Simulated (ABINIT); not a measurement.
**Positron calculation of K (part 1 of 2)**

System: K (Im-3m, 1 atom in the cell).
Method: Kohn-Sham DFT of a periodic cell, LDA, JTH PAW LDA v2.0, no spin polarisation (ABINIT 10.8.3).

The structure derives from a Materials Project entry.

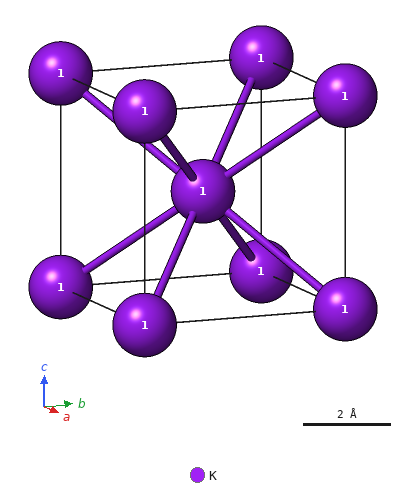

**Figure 1.** The structure as given in the input (ball-and-stick view of the cell 2 times as large as that of the calculation, set on its symmetry axes, seen slightly off an axis; atoms are numbered from 1 in the order of the input). An atom can appear more than once, as a periodic image. Near neighbours in the periodic cell (some may lie outside the picture): K has 8 K at 4.36 Å.

Input
```
ndtset 2

pp_dirpath "./"
pseudos "K.LDA_PW-JTH.xml"

acell 3*1.0
rprim
    -4.7619876822     4.7619876822     4.7619876822
     4.7619876822    -4.7619876822     4.7619876822
     4.7619876822     4.7619876822    -4.7619876822
ntypat 1
znucl 19
natom 1
typat 1
chkprim 0
chksymtnons 0
tolsym 1.0e-6
xred
            0.0            0.0            0.0

ecut 16.0
pawecutdg 32.0
ecutsm 0.5

ixc 7

nstep 80

iomode 3
prteig 0
prtebands 0
prtwf 0

kptopt1 1
ngkpt1 5 5 5
nshiftk1 1
shiftk1 0.0 0.0 0.0
nband1 9
occopt1 7
tsmear1 0.2 eV
tolvrs1 1.0e-10
prtden1 1

positron2 1
ixcpositron2 3
getden2 1
kptopt2 0
nkpt2 1
kpt2 0.0 0.0 0.0
nband2 1
occopt2 2
occ2 1.0
posocc2 1.0
toldfe2 1.0e-7
nline2 10
nnsclo2 2
optforces2 0
optstress2 0
prtden2 0
```

Machine: 1 thread of Intel Xeon (Sapphire Rapids), 32 GiB of memory available, shared host.

Launched with:
```bash
abinit run.abi > log 2>&1
```

Log
```
.Version 10.8.3 of ABINIT
 DATASET    1 : space group Im -3 m (#229); Bravais cI (body-center cubic)
================================================================================
 Values of the parameters that define the memory need for DATASET  1.
     intxc =       0    ionmov =       0      iscf =      17    lmnmax =      13
     lnmax =       5     mgfft =      30  mpssoang =       3    mqgrid =    3001
     natom =       1  nloc_mem =       2    nspden =       1   nspinor =       1
    nsppol =       1      nsym =      48    n1xccc =       1    ntypat =       1
    occopt =       7   xclevel =       1
       mpw =        1332          nfft =       27000          nkpt =          10
 PAW method is used; the additional fine FFT grid is defined by:
   mgfftf=        45    nfftf =     91125
================================================================================
================================================================================

 DATASET    2 : space group Im -3 m (#229); Bravais cI (body-center cubic)
================================================================================
 Values of the parameters that define the memory need for DATASET  2.
     intxc =       0    ionmov =       0      iscf =      17    lmnmax =      13
     lnmax =       5     mgfft =      30  mpssoang =       3    mqgrid =    3001
     natom =       1  nloc_mem =       2    nspden =       1   nspinor =       1
    nsppol =       1      nsym =      48    n1xccc =       1    ntypat =       1
    occopt =       2   xclevel =       1
       mpw =         645          nfft =       27000          nkpt =           1
 PAW method is used; the additional fine FFT grid is defined by:
   mgfftf=        45    nfftf =     91125
================================================================================
================================================================================

--------------------------------------------------------------------------------
------------- Echo of variables that govern the present computation ------------
--------------------------------------------------------------------------------
 -outvars: echo values of preprocessed input variables --------
            acell      1.0000000000E+00  1.0000000000E+00  1.0000000000E+00 Bohr
              amu      3.90983000E+01
          chkprim           0
      chksymtnons           0
             ecut      1.60000000E+01 Hartree
           ecutsm      5.00000000E-01 Hartree
           getden1          0
           getden2          1
              ixc           7
      ixcpositron1          1
      ixcpositron2          3
           jdtset        1    2
           kptopt1          1
           kptopt2          0
         kptrlatt        5    0    0      0    5    0      0    0    5
          kptrlen1     4.12400231E+01
          kptrlen2     3.00000000E+01
            natom           1
            nband1          9
            nband2          1
           ndtset           2
            ngfft          30      30      30
          ngfftdg          45      45      45
             nkpt1         10
             nkpt2          1
            nline1          4
            nline2         10
           nnsclo1          0
           nnsclo2          2
            nstep          80
             nsym          48
           ntypat           1
           occopt1          7
           occopt2          2
        optforces1          2
        optforces2          0
        optstress1          1
        optstress2          0
        pawecutdg      3.20000000E+01 Hartree
         positron1          0
         positron2          1
           prtden1          1
           prtden2          0
        prtebands           0
           prteig           0
            prtwf           0
            rprim     -4.7619876822E+00  4.7619876822E+00  4.7619876822E+00
                       4.7619876822E+00 -4.7619876822E+00  4.7619876822E+00
                       4.7619876822E+00  4.7619876822E+00 -4.7619876822E+00
           shiftk1     0.00000000E+00  0.00000000E+00  0.00000000E+00
           shiftk2     5.00000000E-01  5.00000000E-01  5.00000000E-01
          spgroup         229
           toldfe1     0.00000000E+00 Hartree
           toldfe2     1.00000000E-07 Hartree
           tolsym      1.00000000E-06
           tolvrs1     1.00000000E-10
           tolvrs2     0.00000000E+00
           tsmear1     7.34986444E-03 Hartree
           tsmear2     1.00000000E-02 Hartree
            typat      1
           useylm           1
            znucl       19.00000

================================================================================

 chkinp: Checking input parameters for consistency, jdtset=   1.

 chkinp: Checking input parameters for consistency, jdtset=   2.

================================================================================
== DATASET  1 ==================================================================

--- !DatasetInfo
iteration_state: {dtset: 1, }
dimensions: {natom: 1, nkpt: 10, mband: 9, nsppol: 1, nspinor: 1, nspden: 1, mpw: 1332, }
cutoff_energies: {ecut:  16.0, pawecutdg:  32.0, }
electrons: {nelect:   9.00000000E+00, charge:   0.00000000E+00, occopt:   7.00000000E+00, tsmear:   7.34986444E-03, }
meta: {optdriver: 0, ionmov: 0, optcell: 0, iscf: 17, paral_kgb: 0, }
...

 Exchange-correlation functional for the present dataset will be:
  LDA: Perdew-Wang 92 LSD fit to Ceperley-Alder data - ixc=7
  J.P.Perdew and Y.Wang, PRB 45, 13244 (1992)

 Real(R)+Recip(G) space primitive vectors, cartesian coordinates (Bohr,Bohr^-1):
 R(1)= -4.7619877  4.7619877  4.7619877  G(1)=  0.0000000  0.1049982  0.1049982
 R(2)=  4.7619877 -4.7619877  4.7619877  G(2)=  0.1049982  0.0000000  0.1049982
 R(3)=  4.7619877  4.7619877 -4.7619877  G(3)=  0.1049982  0.1049982  0.0000000
 Unit cell volume ucvol=  4.3194136E+02 bohr^3
 Angles (23,13,12)=  1.09471221E+02  1.09471221E+02  1.09471221E+02 degrees

 Coarse grid specifications (used for wave-functions):

 getcut: wavevector=  0.0000  0.0000  0.0000  ngfft=  30  30  30
         ecut(hartree)=     16.000   => boxcut(ratio)=   2.01998

 Fine grid specifications (used for densities):

 getcut: wavevector=  0.0000  0.0000  0.0000  ngfft=  45  45  45
         ecut(hartree)=     32.000   => boxcut(ratio)=   2.09598

--- Pseudopotential description ------------------------------------------------
- pspini: atom type   1  psp file is ./K.LDA_PW-JTH.xml
 Pseudopotential format is: paw10
 basis_size (lnmax)=  5 (lmn_size= 13), orbitals=   0   0   1   1   2
 Spheres core radius: rc_sph= 2.10865939
 Shapefunction is SIN type: shapef(r)=[sin(pi*r/rshp)/(pi*r/rshp)]**2
 Radius for shape functions =  2.00653367
 Compensation charge density is not taken into account in XC energy/potential

   1.14299227E+02                                ecore*ucvol(ha*bohr**3)
--------------------------------------------------------------------------------

================================================================================

--- !BeginCycle
iteration_state: {dtset: 1, }
solver: {iscf: 17, nstep: 80, nline: 4, wfoptalg: 10, }
tolerances: {tolvrs: 1.00E-10, }
...

     iter   Etot(hartree)      deltaE(h)  residm     nres2
 ETOT  1  -28.507649611850    -2.851E+01 6.792E-02 1.008E+00
 ETOT  2  -28.556238051456    -4.859E-02 6.584E-03 7.795E-01
 ETOT  3  -28.554993826474     1.244E-03 1.354E-03 2.383E-01
 ETOT  4  -28.554664246997     3.296E-04 3.515E-04 4.073E-02
 ETOT  5  -28.554611294091     5.295E-05 3.056E-04 1.489E-03
 ETOT  6  -28.554617125383    -5.831E-06 7.872E-05 2.225E-03
 ETOT  7  -28.554613094514     4.031E-06 5.768E-05 2.924E-04
 ETOT  8  -28.554612683250     4.113E-07 1.411E-05 1.533E-05
 ETOT  9  -28.554612701318    -1.807E-08 1.004E-05 1.918E-05
 ETOT 10  -28.554612679543     2.178E-08 3.749E-06 3.529E-06
 ETOT 11  -28.554612679161     3.821E-10 1.728E-06 3.104E-06
 ETOT 12  -28.554612677087     2.073E-09 1.175E-06 7.236E-07
 ETOT 13  -28.554612676769     3.182E-10 2.987E-07 1.424E-07
 ETOT 14  -28.554612676689     8.009E-11 3.681E-07 1.605E-08
 ETOT 15  -28.554612676676     1.284E-11 5.982E-08 1.910E-10
 ETOT 16  -28.554612676677    -8.633E-13 1.151E-07 4.026E-10
 ETOT 17  -28.554612676677     8.171E-14 1.891E-08 4.507E-12

 At SCF step   17       nres2   =  4.51E-12 < tolvrs=  1.00E-10 =>converged.

 Cartesian components of stress tensor (hartree/bohr^3)
  sigma(1 1)= -6.24996655E-08  sigma(3 2)=  0.00000000E+00
  sigma(2 2)= -6.24996655E-08  sigma(3 1)=  0.00000000E+00
  sigma(3 3)= -6.24996655E-08  sigma(2 1)=  0.00000000E+00

--- !ResultsGS
iteration_state: {dtset: 1, }
comment   : Summary of ground state results
lattice_vectors:
- [ -4.7619877,   4.7619877,   4.7619877, ]
- [  4.7619877,  -4.7619877,   4.7619877, ]
- [  4.7619877,   4.7619877,  -4.7619877, ]
lattice_lengths: [   8.24800,    8.24800,    8.24800, ]
lattice_angles: [109.471, 109.471, 109.471, ] # degrees, (23, 13, 12)
lattice_volume:   4.3194136E+02
convergence: {deltae:  8.171E-14, res2:  4.507E-12, residm:  1.891E-08, diffor: null, }
etotal    :  -2.85546127E+01
entropy   :   0.00000000E+00
fermie    :   5.14631277E-02
cartesian_stress_tensor: # hartree/bohr^3
- [ -6.24996655E-08,   0.00000000E+00,   0.00000000E+00, ]
- [  0.00000000E+00,  -6.24996655E-08,   0.00000000E+00, ]
- [  0.00000000E+00,   0.00000000E+00,  -6.24996655E-08, ]
pressure_GPa:   1.8388E-03
xred      :
- [  0.0000E+00,   0.0000E+00,   0.0000E+00,  K]
cartesian_forces: # hartree/bohr
- [ -0.00000000E+00,  -0.00000000E+00,  -0.00000000E+00, ]
force_length_stats: {min:   0.00000000E+00, max:   0.00000000E+00, mean:   0.00000000E+00, }
...

 Integrated electronic density in atomic spheres:
 ------------------------------------------------
 Atom  Sphere_radius  Integrated_density
    1        2.10866          7.13799065

================================================================================

 ----iterations are completed or convergence reached----

 Mean square residual over all n,k,spin=   51.748E-11; max=  18.907E-09
 reduced coordinates (array xred) for    1 atoms
       0.000000000000      0.000000000000      0.000000000000
 rms dE/dt=  0.0000E+00; max dE/dt=  0.0000E+00; dE/dt below (all hartree)
    1       0.000000000000      0.000000000000      0.000000000000

 cartesian coordinates (angstrom) at end:
    1      0.00000000000000     0.00000000000000     0.00000000000000

 cartesian forces (hartree/bohr) at end:
    1     -0.00000000000000    -0.00000000000000    -0.00000000000000
 frms,max,avg= 0.0000000E+00 0.0000000E+00   0.000E+00  0.000E+00  0.000E+00 h/b
```
